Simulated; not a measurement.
**Geometry relaxation of Zn$_{4}$O$_{5}$ (part 1 of 6)**

The run: geometry relaxation of Zn$_{4}$O$_{5}$ (slab, 27 atoms in the cell). Method and program: DFT PBE+D3(BJ), scalar-relativistic, plane waves, PAW, no spin polarisation.

The structure derives from an entry of the Crystallography Open Database. The input holds or restrains some coordinates. It belongs to a series of runs on one base structure; here: 1 O3 a cell, tilted, over a top O site.

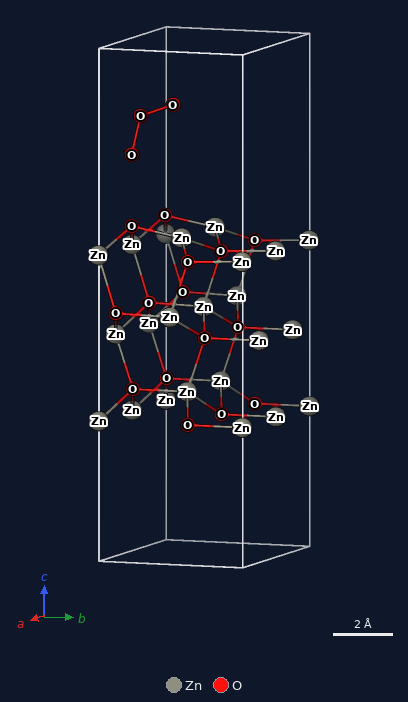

The starting structure (ball-and-stick view of the cell of the calculation, with the vacuum cut short, seen slightly off an axis). An atom can appear more than once, as a periodic image.

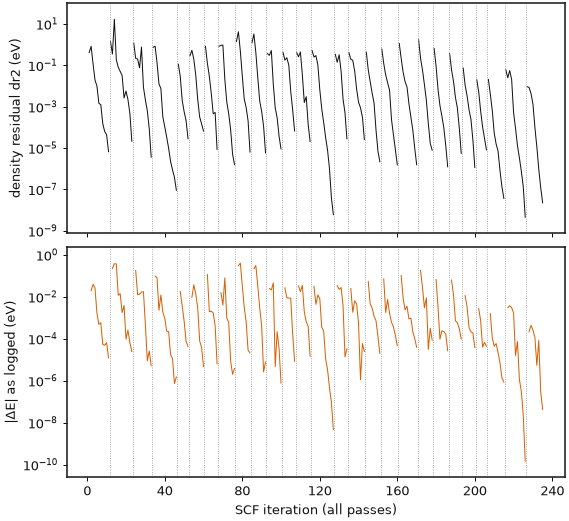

Convergence of the self-consistent field: density residual dr2 and size of the energy change against the SCF iteration. The dotted lines part the SCF passes of the relaxation: geometry steps, rejected trials and re-solves on a re-selected basis. The 27 passes take 6 to 13 iterations each, 235 in all.

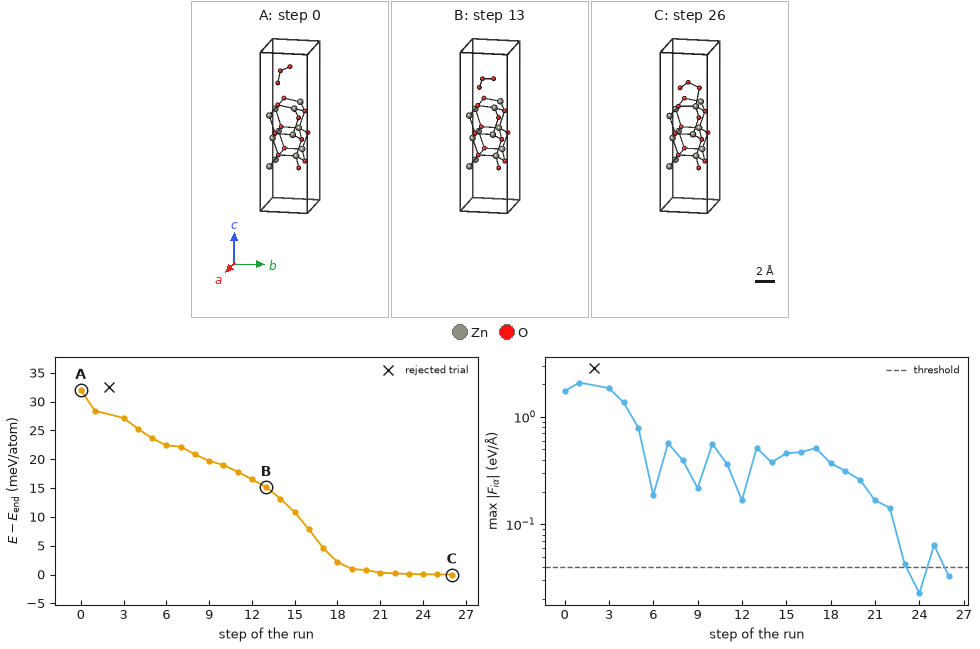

Frames of the restrained relaxation (ball-and-stick view of the cell of the calculation, with the vacuum cut short (origin shifted), seen slightly off an axis) above the curves, on which the letters mark them (the first geometry is step 0 here and step 1 in the log).

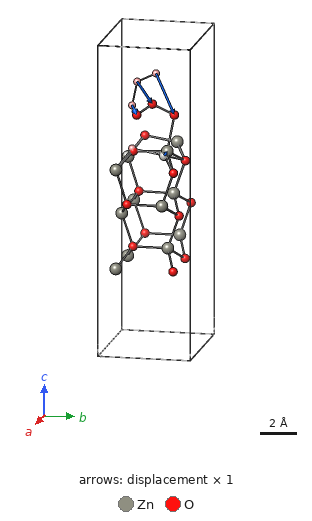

Start (faint) and end (solid) with the displacements as blue arrows, at true length (ball-and-stick view of the cell of the calculation, with the vacuum cut short (origin shifted), seen slightly off an axis). The energy falls by 32.0 meV per atom in 26 geometry steps. Largest force component left free by the constraints: 1.7 eV/Å at the start, 0.033 eV/Å at the end. The line search rejected the trial step at point 2 (counted from 0) and went back. The largest move is that of O27, 2.54 Å. By element the largest moves are O 2.54 Å, Zn 0.31 Å. The cell stays as it was. Among the contacts that change: Zn22–O27 4.612 → 2.059 Å, O26–O27 1.234 → 1.371 Å, O25–O26 1.360 → 1.261 Å, Zn22–O24 1.859 → 1.937 Å. New near contacts form: Zn22–O27 (4.61 → 2.06 Å). Among the angles that change: O19–Zn22–O24 118.8° → 109.1°, O20–Zn22–O24 118.8° → 109.8°, Zn14–O20–Zn22 99.3° → 107.7°. (Atoms are counted from 1 in the order of the input.)

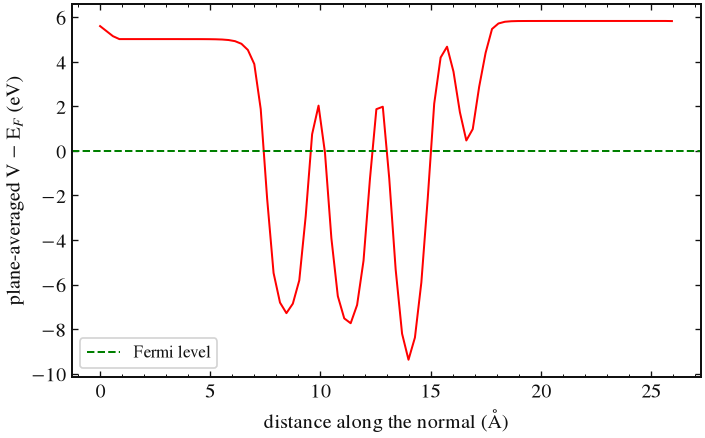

Plane average of the electrostatic potential energy of an electron across the cell, from the Fermi level. The vacuum level lies 5.83 eV above the Fermi level on the upper side and 5.02 eV on the lower.

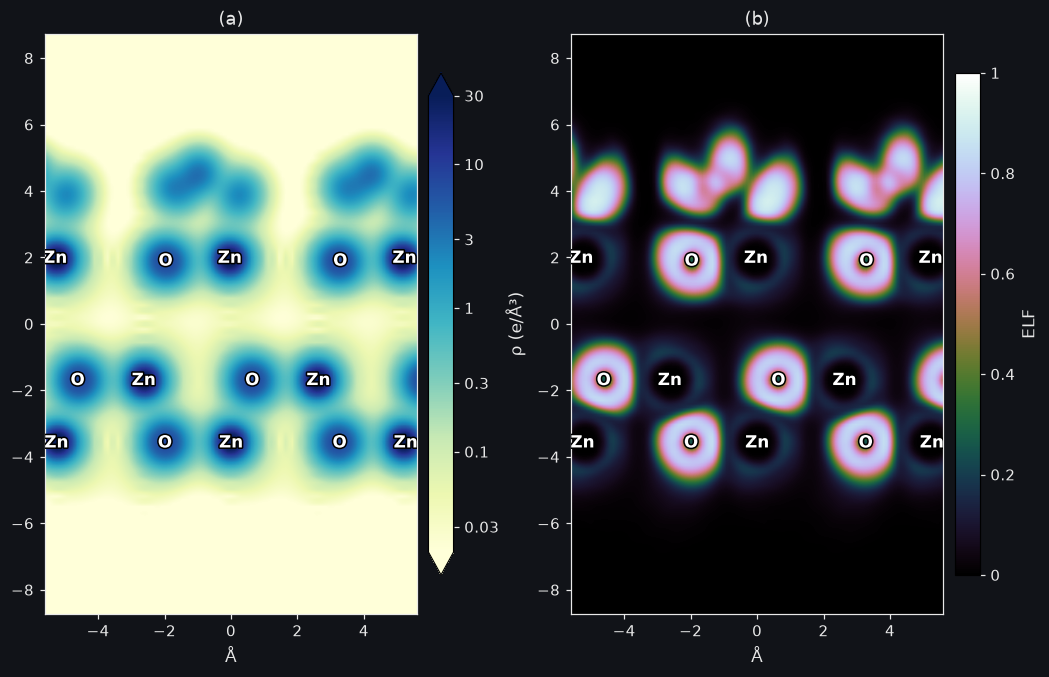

(a) valence charge density (pseudo); (b) ELF on the (100) plane of the calculation cell, a cut from vacuum to vacuum. Zn–O (1.94 Å): ρ at the midpoint is about 0.65 e/Å³; the ELF is about 0.30 at the midpoint. Zn–O (1.98 Å): the density is about 0.59 e/Å³ at the midpoint; the ELF is about 0.25 at the midpoint. Zn–O (1.98 Å): ρ is about 0.59 e/Å³ halfway; the ELF is about 0.25 at the midpoint. The density dies away to nearly zero in the vacuum. The fields are those of the smooth PAW valence density.

The input that produced these results follows, with the program's output.

The input:
```yaml
crystal:
  lattice:
    - [6.509489454, 0.0, 0.0]
    - [0.0, 5.2564237872, 0.0]
    - [0.0, 0.0, 26.238547105]
  atoms:
    - { symbol: Zn, position: [0.5, 0.9983827816, 0.3048949306] }
    - { symbol: Zn, position: [0.0, 0.9983827816, 0.3048949306] }
    - { symbol: O, position: [0.5, 0.6195172184, 0.3048949306] }
    - { symbol: O, position: [0.0, 0.6195172184, 0.3048949306] }
    - { symbol: Zn, position: [0.75, 0.4983827816, 0.3407034633] }
    - { symbol: Zn, position: [0.25, 0.4983827816, 0.3407034633] }
    - { symbol: O, position: [0.75, 0.1195172184, 0.3407034633] }
    - { symbol: O, position: [0.25, 0.1195172184, 0.3407034633] }
    - { symbol: Zn, position: [0.75, 0.9983827816, 0.4123205287] }
    - { symbol: Zn, position: [0.25, 0.9983827816, 0.4123205287] }
    - { symbol: O, position: [0.75, 0.6195172184, 0.4123205287] }
    - { symbol: O, position: [0.25, 0.6195172184, 0.4123205287] }
    - { symbol: Zn, position: [0.0, 0.494216693, 0.4455800495] }
    - { symbol: Zn, position: [0.5, 0.494216693, 0.4455800495] }
    - { symbol: O, position: [0.0, 0.1169774684, 0.4475103174] }
    - { symbol: O, position: [0.5, 0.1169774684, 0.4475103174] }
    - { symbol: Zn, position: [0.0, 0.9960886849, 0.5229557408] }
    - { symbol: Zn, position: [0.5, 0.9960886849, 0.5229557408] }
    - { symbol: O, position: [0.0, 0.6180923194, 0.5195083048] }
    - { symbol: O, position: [0.5, 0.6180923194, 0.5195083048] }
    - { symbol: Zn, position: [0.25, 0.4590729079, 0.542660808] }
    - { symbol: Zn, position: [0.75, 0.4590729079, 0.542660808] }
    - { symbol: O, position: [0.25, 0.1107480647, 0.5550060353] }
    - { symbol: O, position: [0.75, 0.1107480647, 0.5550060353] }
    - { symbol: O, position: [0.75, 0.1107480647, 0.6491423451] }
    - { symbol: O, position: [0.7159423953, 0.1566913627, 0.6994461975] }
    - { symbol: O, position: [0.59946819, 0.3302469724, 0.7124690222] }
basis:
  ecutwfc: 420
kpoints:
  mp_grid: { grid: [3, 3, 1] }
hamiltonian:
  xc: pbe
  dispersion: d3bj
scf:
  occupations: { method: gaussian, width: 0.05 }
output:
  forces: true
  eigenvalues: true
  write_density: true
  write_potential: true
  elf: true
  volumetric_format: npy
relax:
  adjacent_minimum: "off"
  f_tol: 0.04
  max_steps: 100
  constraints: [{ sites: [0, 1, 2, 3, 4, 5, 6, 7, 8, 9, 10, 11] }]
efield:
  axis: 3
  dipole_correction: true
  ramp_width: 0.04
```

Run as:
```bash
dft run input.yaml --threads 8 --pin off --max-ram 20480MiB --backend cpu --events-out ev --progress --plain --runs-dir out
```

Output:
```
Engine: dft, x86_64-unknown-linux-gnu
Pseudopotentials: kind: paw
Pseudopotential: Zn, paw, valence charge 12, recommended cutoff 420 eV (normal), Zn.paw
Pseudopotential: O, paw, valence charge 6, recommended cutoff 420 eV (normal), O.paw
Functional definition: PBE
  parameter kappa = 0.804
  parameter beta = 0.06672455060314922
  exchange = pbe_x(kappa = kappa, mu = beta*pi^2/3)
  correlation = pbe_c(beta = beta)
Crystal: 27 atoms, lattice volume = 897.795 Å³
Basis set: ecut = 420 eV, 17507 PW (Γ), exchange–correlation on 90×72×360 points (8 copies of the dense FFT grid, shifted against one another)
Bands: 144, of which v1, the nominal top of the filled ones, is band 117 counted from 1 (116 counted from 0)
Symmetry: 1 space group operations
Space group: P1 (ITA 1), of the structure as read, at distance tolerance 9.6e-5 Å
k-points: 5 of 9 (time reversal used)
Non-local potential: Zn, projectors of the file, l = 0: 2, l = 1: 2, l = 2: 3, l = 3: 1
Non-local potential: O, projectors of the file, l = 0: 2, l = 1: 2, l = 2: 1
PAW form: soft (Blöchl's): semilocal exchange-correlation on the pseudo side does not see the compensation charge
PAW one-centre angular grid: Zn, 590 points (default); XC on 64 Gauss nodes
PAW one-centre angular grid: O, 110 points (default); XC on 64 Gauss nodes
Initial density: superposition of atomic densities (neutral atoms: chi_scale 0, normalization atom), corrected by the library's trained network
Initial wavefunctions: pseudopotential atomic-orbital guess
Functional: x = pbe(κ = 0.804, μ = 0.2195149727645171), c = pbe(β = 0.06672455060314922)
SCF iter   1: F=—  HF=-48335.437775 eV  |F-HF|=—  |Δ(HF+E_count)|=         —  Δρ=8.49e-3  dr2=4.17e-1  ethr=1.77e-3  p=-0.166 e·Å  D=-3.35e-2 V/Å  ΔV_dip=0.88 eV  dr2_dipole=1.89e-5  V_vac-E_F(+/−)=5.78/4.90 eV  ⟨swp⟩=7.4  Hψ=3255  notcnv=0  defer=62
efield: sawtooth ramp at fractional position 0.9887 (placed from the atoms, in the widest stretch of the axis that holds none; the zero of the levels goes with the place), width 0.0400; the density the first Hamiltonian is built on has a dipole p = -0.166 e·Å; the dipole correction subtracts the counter field D = -3.35e-2 V/Å, which shifts the + side's vacuum level by +0.88 eV against the − side's; the planar-averaged density in the ramp window peaks in size at 1.0e-5 e/Å³
preconditioner: auto → Resta (q_TF=auto, 2.181 Å⁻¹)  ε∞=3.6  [insulator: Δε(μ)=0.321 eV  Ē_g=11.695 eV  σ=0.050 eV  W_gap=1.00  n_scr=152 (ndim 8)  ℏωp=19.0 eV  f_vac=0.612  D(μ)=0.00/eV (n_scr^D=0)  ε∞_Penn≈3.6  vacuum switching on, ρ_ref=9.9e-3 e/Å³]
SCF iter   2: F=—  HF=-48335.418072 eV  |F-HF|=—  |Δ(HF+E_count)|=   1.97e-2  Δρ=7.54e-3  dr2=8.39e-1  ethr=1.78e-4  p=-0.151 e·Å  D=-3.05e-2 V/Å  ΔV_dip=0.80 eV  dr2_dipole=1.79e-1  V_vac-E_F(+/−)=5.92/5.12 eV  ⟨swp⟩=3.0  Hψ=1473  notcnv=0  defer=99  recentre
preconditioner: auto → LDOS  [insulator: Δε(μ)=0.131 eV  Ē_g=11.634 eV  σ=0.050 eV  W_gap=0.80  n_scr=152 (ndim 8)  ℏωp=19.0 eV  f_vac=0.612  D(μ)=10.93/eV (n_scr^D=44)  ε∞_Penn≈3.7  β→1.0]
SCF iter   3: F=—  HF=-48335.378796 eV  |F-HF|=—  |Δ(HF+E_count)|=   3.93e-2  Δρ=4.52e-3  dr2=1.19e-1  ethr=1.78e-4  p=-0.168 e·Å  D=-3.39e-2 V/Å  ΔV_dip=0.89 eV  dr2_dipole=1.74e-3  V_vac-E_F(+/−)=5.84/4.95 eV  ⟨swp⟩=2.8  Hψ=1289  notcnv=0  defer=99
SCF iter   4: F=—  HF=-48335.352376 eV  |F-HF|=—  |Δ(HF+E_count)|=   2.64e-2  Δρ=1.12e-3  dr2=1.99e-2  ethr=5.07e-5  p=-0.178 e·Å  D=-3.59e-2 V/Å  ΔV_dip=0.94 eV  dr2_dipole=5.29e-3  V_vac-E_F(+/−)=5.93/4.99 eV  ⟨swp⟩=2.0  Hψ=1396  notcnv=0  defer=107
SCF iter   5: F=—  HF=-48335.354052 eV  |F-HF|=—  |Δ(HF+E_count)|=   1.68e-3  Δρ=8.47e-4  dr2=9.98e-3  ethr=8.52e-6  p=-0.176 e·Å  D=-3.55e-2 V/Å  ΔV_dip=0.93 eV  dr2_dipole=2.74e-3  V_vac-E_F(+/−)=5.93/5.00 eV  ⟨swp⟩=2.0  Hψ=1242  notcnv=0  defer=107
SCF iter   6: F=—  HF=-48335.353565 eV  |F-HF|=—  |Δ(HF+E_count)|=   4.87e-4  Δρ=3.04e-4  dr2=1.47e-3  ethr=4.27e-6  p=-0.174 e·Å  D=-3.50e-2 V/Å  ΔV_dip=0.92 eV  dr2_dipole=5.27e-4  V_vac-E_F(+/−)=5.94/5.02 eV  ⟨swp⟩=2.0  Hψ=1129  notcnv=0  defer=107
SCF iter   7: F=—  HF=-48335.354146 eV  |F-HF|=—  |Δ(HF+E_count)|=   5.81e-4  Δρ=2.50e-4  dr2=1.25e-3  ethr=6.29e-7  p=-0.171 e·Å  D=-3.46e-2 V/Å  ΔV_dip=0.91 eV  dr2_dipole=5.24e-4  V_vac-E_F(+/−)=5.93/5.02 eV  ⟨swp⟩=2.0  Hψ=1060  notcnv=0  defer=107
SCF iter   8: F=—  HF=-48335.354200 eV  |F-HF|=—  |Δ(HF+E_count)|=   5.42e-5  Δρ=1.34e-4  dr2=1.56e-4  ethr=5.32e-7  p=-0.170 e·Å  D=-3.42e-2 V/Å  ΔV_dip=0.90 eV  dr2_dipole=1.24e-5  V_vac-E_F(+/−)=5.93/5.03 eV  ⟨swp⟩=2.4  Hψ=1026  notcnv=0  defer=107
SCF iter   9: F=—  HF=-48335.354249 eV  |F-HF|=—  |Δ(HF+E_count)|=   4.90e-5  Δρ=8.26e-5  dr2=6.28e-5  ethr=6.68e-8  p=-0.168 e·Å  D=-3.39e-2 V/Å  ΔV_dip=0.89 eV  dr2_dipole=6.50e-6  V_vac-E_F(+/−)=5.93/5.04 eV  ⟨swp⟩=2.0  Hψ=1196  notcnv=0  defer=107
SCF iter  10: F=—  HF=-48335.354313 eV  |F-HF|=—  |Δ(HF+E_count)|=   6.42e-5  Δρ=5.42e-5  dr2=4.45e-5  ethr=1.71e-8  p=-0.169 e·Å  D=-3.40e-2 V/Å  ΔV_dip=0.89 eV  dr2_dipole=1.14e-5  V_vac-E_F(+/−)=5.93/5.04 eV  ⟨swp⟩=26.4  Hψ=8704  notcnv=0
SCF iter  11: F=-48335.354335 eV  HF=-48335.354325 eV  |F-HF|=1.00e-5  |Δ(HF+E_count)|=   1.22e-5  Δρ=3.00e-5  dr2=6.69e-6  ethr=1.71e-8  p=-0.168 e·Å  D=-3.39e-2 V/Å  ΔV_dip=0.89 eV  dr2_dipole=2.81e-8  V_vac-E_F(+/−)=5.93/5.04 eV  ⟨swp⟩=15.4  Hψ=6631  notcnv=0
SCF 1 converged in 11 iterations: F = -48335.354335 eV  dr2 = 6.69e-6
  greatest PAW one-centre occupation: 0.988 electrons in one spin orbital (limit 2), on the Zn atom at site 0 (counted from 0), in its partial waves of l = 2
relax step   1: F+E_penalty+E_count = -48335.35433527 eV  Δ(F+E_penalty+E_count) = +0.000e0 eV  max|allowed force component| = 1.734e0 eV/Å  Δτ_max = 0.0000 Å  (11 SCF iters, dr2 threshold 4.00e-5 eV, accepted)
Initial density: handed on by an earlier stage of this run
Initial wavefunctions: those handed on with the density
iter 1 solved again at ethr=5.93e-4 eV; its pass at ethr=3.10e-3 eV (dr2=1.39e0 eV) is discarded
```

Cost: the PBE+D3(BJ) relaxation behind this (27 atoms in its input) took 6.1 min of wall time on 8 threads of Intel Xeon Platinum 8259CL (Skylake/Cascade Lake), with a peak memory of 3 GiB. The host was shared, and the program was a development build.
